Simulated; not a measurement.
The calculation's input:

```
crystal:
  lattice:
    a: 2.7058
    b: 2.7058
    c: 4.2819
    alpha: 90.0
    beta: 90.0
    gamma: 120.0
  space_group: 194
  atoms:
    - { symbol: Ru, position: [0.3333333333333333, 0.6666666666666666, 0.25] }
basis:
  ecutwfc: 470.0
kpoints:
  mp_grid:
    grid: [13, 13, 7]
hamiltonian:
  xc: pbe
  dispersion: d3bj
scf:
  occupations:
    method: fermi_dirac
    width: 0.1
output:
  write_density: true
  volumetric_format: npy
  populations: true
  elf: true
  dos:
    de: 0.1
    projected: true
```

Run with:

```sh
python ru_analyse.py
```

Below, planes, directions and counts refer to the conventional cell (a = 2.71 Å, b = 2.71 Å, c = 4.28 Å, α = 90.00°, β = 90.00°, γ = 120.00°).

Space group P6₃/mmc; computed without spin polarisation.

These are results of an electronic-structure code, DFT PBE, plane waves, PAW, not measurements.

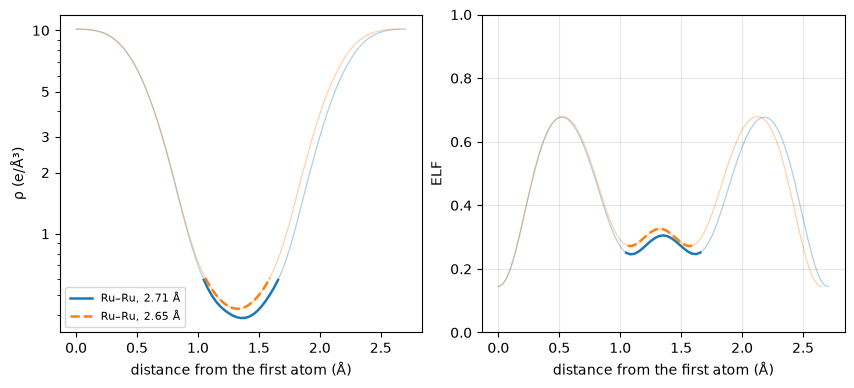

Ru. Valence charge density (pseudo) and electron localisation function along straight lines between neighbouring atoms. Thin, pale parts lie inside the atomic spheres.

In a PAW calculation such maps are meaningful between the atoms, not at the nuclei.

> Compare the contacts.

Ru–Ru (2.71 Å): the density is about 0.39 e/Å³ at the midpoint; the ELF is about 0.30 at the midpoint.
Ru–Ru (2.65 Å): the density is about 0.43 e/Å³ at the midpoint; the ELF is about 0.35 at the midpoint.

Timing: the run behind this (2 atoms in its input) took 2.9 s of wall time on one thread of Arm Neoverse V2. The host was shared, so the time is rough. The program was a development build.
